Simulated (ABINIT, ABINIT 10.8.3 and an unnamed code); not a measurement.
**Do two plane-wave codes agree on InSe (R3m)?**

At matched settings, how closely do two programs agree for InSe (R3m)?

Calculated with ABINIT 10.8.3 and the unnamed code; LDA and many-body steps on it, plane waves.

### Step 1. The starting structure

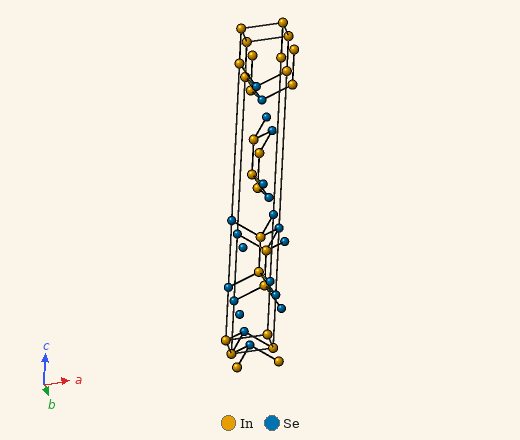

Start, viewed from a free direction; indium orange, selenium blue. 1×2×1 cells are drawn. This picture shows the conventional cell, with its axes. Bonds to atoms that aren't drawn are left out. Some periodic images of atoms are drawn too.

As a file:

```cif
data_structure
_symmetry_space_group_name_H-M 'P 1'
_symmetry_Int_Tables_number 1
_cell_length_a 8.6314
_cell_length_b 8.6314
_cell_length_c 8.6314
_cell_angle_alpha 26.796
_cell_angle_beta 26.796
_cell_angle_gamma 26.796
_cell_volume 115.24
loop_
_atom_site_label
_atom_site_type_symbol
_atom_site_fract_x
_atom_site_fract_y
_atom_site_fract_z
_atom_site_occupancy
In1 In 0.00000 0.00000 0.00000 1
In2 In 0.11220 0.11220 0.11220 1
Se3 Se 0.61550 0.61550 0.61550 1
Se4 Se 0.83000 0.83000 0.83000 1
```

The cell and positions come from the Crystallography Open Database and are kept as given unless a step says otherwise.

### Step 2. Empty states on the mesh, 4×4×4 mesh, 336 bands

This step: ABINIT 10.8.3; DFT, LDA, plane waves, norm-conserving pseudopotentials.

The sums over transitions need many empty states on a uniform mesh; this step solves for them.

Input file run.abi:

```
acell 3*1.0 Angstrom
rprim 
  2.000000000018 1.154700538390 8.316666666700
  -2.000000000018 1.154700538390 8.316666666700
  -0.000000000000 -2.309401076779 8.316666666700
ntypat 2
znucl 49 34
natom 4
typat 1 1 2 2
xred 
  0.000000000000 0.000000000000 0.000000000000
  0.112200000000 0.112200000000 0.112200000000
  0.615500000000 0.615500000000 0.615500000000
  0.830000000000 0.830000000000 0.830000000000
pp_dirpath "pseudos"
pseudos "In.upf, Se.upf"
ecut 48
ngkpt 4 4 4
nshiftk 1
shiftk 0 0 0
kptopt 1
chksymbreak 0
iscf -2
irdden 1
istwfk *1
nband 336
nbdbuf 30
tolwfr 1e-09
nstep 60
prtvol 0
indata_prefix "in"
outdata_prefix "out"
tmpdata_prefix "tmp"
```

Command:

```console
$ OMP_NUM_THREADS=1 mpirun -n 13 abinit run.abi > log
```

Numbers of over 12 decimals in the logs are rounded to 6 here.

The log of the run:

```text
.Version 10.8.3 of ABINIT. v10.8.2 released Aug 2026.

 Symmetries : space group R3 m (#160); Bravais hR (rhombohedral)
[... echo of the input left out ...]
== DATASET  1 ==================================================================
-   mpi_nproc: 13, omp_nthreads: 1 (-1 if OMP is not activated)

--- !DatasetInfo
iteration_state: {dtset: 1, }
dimensions: {natom: 4, nkpt: 13, mband: 336, nsppol: 1, nspinor: 1, nspden: 1, mpw: 12415, }
cutoff_energies: {ecut:  48.0, pawecutdg:  -1.0, }
[...]
3.65249    3.65249    3.68423    3.68424    3.69246    3.70208    3.70208    3.74152
   3.74600    3.76944    3.76964    3.80380    3.80743    3.81109    3.81458    3.82921
 prteigrs : prtvol=0 or 1, do not print more k-points.

== END DATASET(S) ==============================================================
================================================================================

 -outvars: echo values of variables after computation  --------
            nband         336
             nkpt          13
          spgroup         160
 [... the other variables as echoed above ...]

 Calculation completed.
```

The job ended after 6.5 min (13 MPI ranks of Arm Neoverse V1, shared host; peak memory 3.3 GiB; 84 min of CPU time).

This step gave:

```
gap                                                           : 0.1810 eV
k of the valence top                                          : 0.5, 0.5, 0.5
k of the conduction bottom                                    : 0.5, 0.5, 0.5
least direct gap                                              : 0.1810 eV
k points computed                                             : 13
lowest point of the top converged band, above the valence top : 90.8400 eV
```

On this mesh the gap is 0.181 eV.

The density comes from a self-consistent run that is not shown.

### Step 3. Screening, 4×4×4 mesh, 151 bands, screening to 114.3 eV

The RPA dielectric matrix is built and inverted for each q.

This step: RPA screening on LDA, plane waves, norm-conserving pseudopotentials.

Changes to run.abi since step 2:

```diff
@@ -22,10 +22,11 @@
 chksymbreak 0
-iscf -2
-irdden 1
 istwfk *1
-nband 336
-nbdbuf 30
-tolwfr 1e-09
-nstep 60
-prtvol 0
+occopt 1
+irdwfk 1
+optdriver 3
+nband 151
+ecuteps 4.2
+inclvkb 2
+awtr 1
+symchi 1
 indata_prefix "in"
@@ -33 +34,2 @@
 tmpdata_prefix "tmp"
+gwmem 10
```

Command:

```console
$ OMP_NUM_THREADS=1 mpirun -n 16 abinit run.abi > log
```

The log of the run:

```text
.Version 10.8.3 of ABINIT. v10.8.2 released Aug 2026.

 Symmetries : space group R3 m (#160); Bravais hR (rhombohedral)
[... echo of the input left out ...]
== DATASET  1 ==================================================================
-   mpi_nproc: 16, omp_nthreads: 1 (-1 if OMP is not activated)

--- !DatasetInfo
iteration_state: {dtset: 1, }
dimensions: {natom: 4, nkpt: 13, mband: 151, nsppol: 1, nspinor: 1, nspden: 1, mpw: 12415, }
cutoff_energies: {ecut:  48.0, pawecutdg:  -1.0, }
electrons: {nelect:   9.00000000E+01, charge:   0.00000000E+00, occopt:   1.00000000E+00, tsmear:   1.00000000E-02, }

 SCREENING: Calculation of the susceptibility and dielectric matrices

 Based on a program developped by R.W. Godby, V. Olevano, G. Onida, and L. Reining.
 Incorporated in ABINIT by V. Olevano, G.-M. Rignanese, and M. Torrent.
.Using double precision arithmetic ; gwpc =  8

[... cell and pseudopotentials left out ...]
--------------------------------------------------------------------------------

 ==== K-mesh for the wavefunctions ====
 Number of points in the irreducible wedge :    13
[... list of points left out ...]
 Together with  6 symmetry operations and time-reversal symmetry
 yields    64 points in the full Brillouin Zone.

 ==== Q-mesh for the screening function ====
 Number of points in the irreducible wedge :    13
[... list of points left out ...]
 Together with  6 symmetry operations and time-reversal symmetry
 yields    64 points in the full Brillouin Zone.

 setmesh: FFT mesh size selected  =    72x   72x   72
          total number of points  =       373248

 vcoul_init : cutoff-mode = AUXILIARY_FUNCTION
 q-points for optical limit:   1
     1)      0.000010    0.000020    0.000030

- screening: taking advantage of time-reversal symmetry
- Maximum band index for partially occupied states nbvw = 45
- Remaining bands to be divided among processors   nbcw = 106
- Number of bands treated by each node ~6

 Number of electrons calculated from density =   90.0000; Expected =   90.0000
 average of density, n =  0.115730
 r_s =    1.2730
 omega_plasma =   32.8155 [eV]

 calculating chi0 at frequencies [eV] :
  1    0.000000E+00    0.000000E+00
  2    0.000000E+00    3.281547E+01

--------------------------------------------------------------------------------
  q-point number  1        q = ( 0.000000, 0.000000, 0.000000) [r.l.u.]
--------------------------------------------------------------------------------
[... chi0 elements left out ...]
 For q-point:  0.000010 0.000020 0.000030
  dielectric constant = 105.6128
  dielectric constant without local fields = 116.3816

  Average fulfillment of the sum rule on Im[epsilon] for q-point    1 :     35.54  [%]
[... wings left out ...]
  q-point number  2        q = ( 0.250000, 0.000000, 0.000000) [r.l.u.]
--------------------------------------------------------------------------------
[... chi0 elements left out ...]
  Average fulfillment of the sum rule on Im[epsilon] for q-point    2 :     38.46  [%]

 [... 11 further q-points ...]
```

Elapsed: 27 min, on 16 MPI ranks; peak memory 6.9 GiB.

Numbers from this step:

* ε∞ with local fields, on this mesh, along the program's q direction: 105.6
* the same without local fields: 116.4
* plasma frequency: 32.82 eV
* plane waves in the screening matrix: 321

Local fields lower ε∞ by 9 %. The value itself is an artefact of the mesh, where one narrow direct gap carries too much weight.

### Step 4. ABINIT, norm-conserving, Godby-Needs plasmon pole

The self-energy is evaluated for the states that the input lists, and the levels follow from it, in one-shot runs by the linearised quasiparticle equation.

This step: G0W0 on LDA, plane waves, norm-conserving pseudopotentials.

Changes to run.abi since step 3:

```diff
@@ -25,8 +25,17 @@
 irdwfk 1
-optdriver 3
+optdriver 4
 nband 151
+gwcalctyp 0
+ecutsigx 48
+symsigma 1
+nkptgw 2
+kptgw 
+  0.5000000000 0.5000000000 0.5000000000
+  0.0000000000 0.0000000000 0.0000000000
+bdgw 
+  43 47
+  44 47
 ecuteps 4.2
-inclvkb 2
-awtr 1
-symchi 1
+irdscr 1
+ppmodel 1
 indata_prefix "in"
@@ -34,2 +43,2 @@
 tmpdata_prefix "tmp"
-gwmem 10
+gwmem 00
```

The log of the run:

```text
.Version 10.8.3 of ABINIT. v10.8.2 released Aug 2026.

 Symmetries : space group R3 m (#160); Bravais hR (rhombohedral)
[... echo of the input left out ...]
== DATASET  1 ==================================================================
-   mpi_nproc: 16, omp_nthreads: 1 (-1 if OMP is not activated)

--- !DatasetInfo
iteration_state: {dtset: 1, }
dimensions: {natom: 4, nkpt: 13, mband: 151, nsppol: 1, nspinor: 1, nspden: 1, mpw: 12415, }
cutoff_energies: {ecut:  48.0, pawecutdg:  -1.0, }
electrons: {nelect:   9.00000000E+01, charge:   0.00000000E+00, occopt:   1.00000000E+00, tsmear:   1.00000000E-02, }

 SIGMA: Calculation of the GW corrections

 Based on a program developped by R.W. Godby, V. Olevano, G. Onida, and L. Reining.
 Incorporated in ABINIT by V. Olevano, G.-M. Rignanese, and M. Torrent.
.Using double precision arithmetic ; gwpc =  8

[... cell and pseudopotentials left out ...]
--------------------------------------------------------------------------------

 ==== K-mesh for the wavefunctions ====
 Number of points in the irreducible wedge :    13
[... list of points left out ...]
 Together with  6 symmetry operations and time-reversal symmetry
 yields    64 points in the full Brillouin Zone.

 ==== Q-mesh for screening function ====
 Number of points in the irreducible wedge :    13
[... list of points left out ...]
 Together with  6 symmetry operations and time-reversal symmetry
 yields    64 points in the full Brillouin Zone.

 vcoul_init : cutoff-mode = AUXILIARY_FUNCTION
 q-points for optical limit:   1
     1)      0.000010    0.000020    0.000030
 setmesh: FFT mesh size selected  =   108x  108x  108
          total number of points  =      1259712

 Number of electrons calculated from density =   90.0000; Expected =   90.0000
 average of density, n =  0.115730
 r_s =    1.2730
 omega_plasma =   32.8155 [eV]

 === KS Band Gaps ===
  >>>> For spin  1
   Minimum direct gap =   0.1809 [eV], located at k-point      :   0.5000  0.5000  0.5000
   Fundamental gap    =   0.1809 [eV], Top of valence bands at :   0.5000  0.5000  0.5000
                                       Bottom of conduction at :   0.5000  0.5000  0.5000
 SIGMA fundamental parameters:
 PLASMON POLE MODEL  1
 number of plane-waves for SigmaX                12415
 number of plane-waves for SigmaC and W            321
 number of plane-waves for wavefunctions         12415
 number of bands                                   151
 number of independent spin polarizations            1
 number of spinorial components                      1
 number of k-points in IBZ                          13
 number of q-points in IBZ                          13
 number of symmetry operations                       6
 number of k-points in BZ                           64
 number of q-points in BZ                           64
 number of frequencies for dSigma/dE                 9
 frequency step for dSigma/dE [eV]                0.25
 number of omega for Sigma on real axis              0
 max omega for Sigma on real axis  [eV]           0.00
 zcut for avoiding poles [eV]                     0.10

 EPSILON^-1 parameters (SCR file):
 dimension of the eps^-1 matrix on file            321
 dimension of the eps^-1 matrix used               321
 number of plane-waves for wavefunctions         12415
 number of bands                                   151
 number of q-points in IBZ                          13
 number of frequencies                               2
 number of real frequencies                          1
 number of imag frequencies                          1

 matrix elements of self-energy operator (all in [eV])

 Perturbative Calculation

--- !SelfEnergy_ee
iteration_state: {dtset: 1, }
kpoint     : [   0.500,    0.500,    0.500, ]
spin       : 1
KS_gap     :    0.181
QP_gap     :    0.790
Delta_QP_KS:    0.609
data: !SigmaeeData |
     Band     E0 <VxcDFT>   SigX SigC(E0)      Z dSigC/dE  Sig(E)    E-E0       E
       43   3.565 -15.212 -17.429   2.233   0.782  -0.279 -15.199   0.013   3.578
       44   3.565 -15.212 -17.429   2.233   0.782  -0.279 -15.199   0.013   3.578
       45   4.702 -14.182 -15.128   1.045   0.789  -0.268 -14.105   0.077   4.780
       46   4.883 -13.370  -9.878  -2.634   0.801  -0.248 -12.683   0.687   5.570
       47   6.699 -12.181  -7.566  -3.755   0.803  -0.246 -11.490   0.691   7.390

--- !SelfEnergy_ee
iteration_state: {dtset: 1, }
kpoint     : [   0.000,    0.000,    0.000, ]
spin       : 1
KS_gap     :    2.851
QP_gap     :    3.653
Delta_QP_KS:    0.802
data: !SigmaeeData |
     Band     E0 <VxcDFT>   SigX SigC(E0)      Z dSigC/dE  Sig(E)    E-E0       E
       44   3.486 -15.060 -17.303   2.240   0.782  -0.280 -15.062  -0.002   3.484
       45   3.486 -15.060 -17.303   2.240   0.782  -0.280 -15.062  -0.002   3.484
       46   6.337 -14.108  -9.858  -3.239   0.792  -0.263 -13.308   0.800   7.137
       47   6.605 -12.170  -7.734  -3.635   0.805  -0.242 -11.525   0.645   7.250

== END DATASET(S) ==============================================================
================================================================================

 -outvars: echo values of variables after computation  --------
           etotal      0.0000000000E+00
            nband         151
             nkpt          13
          spgroup         160
 [... the other variables as echoed above ...]

 Calculation completed.
```

It took 40 s on 16 MPI ranks; peak memory 11 GiB; 11 min of CPU time.

Numbers from this step:

```
G0W0 gap on the points computed              : 0.79 eV
starting gap on the mesh                     : 0.1810 eV
k of the valence top                         : 0.5, 0.5, 0.5
k of the conduction bottom                   : 0.5, 0.5, 0.5
Z at the valence top                         : 0.789
Z at the conduction bottom                   : 0.801
least direct G0W0 gap on the computed points : 0.79 eV
```

The gap on the mesh goes from 0.18 eV to 0.79 eV, a correction of +0.61 eV.

(Continued in part 2 of 2.)

[Paths, hosts, dates, memory and timing lines, banners, echoed tables and standing remarks are left out of the program output.]

[Logs are printed without paths, hosts, clocks, repeated set-up lines and the standing remarks that a program may print on its own settings, such as how far it seeks lower states.]

[Runs of the session that timed out or met a known fault of the program may be left out.]

[Hosts, paths, dates, database ids (printed as entryN), source tags and the programs' standing remarks are cut or masked in the printed files.]

[G0W0 gaps are taken among the corrected bands and points alone; a level outside them can change the order at an edge.]

[Where the unnamed code stands beside ABINIT at settings called matched, ABINIT's density can come from a denser mesh and the files from another edition; pairs whose starting gaps differed by over 0.03 eV were left out, so agreement reads better than it is.]
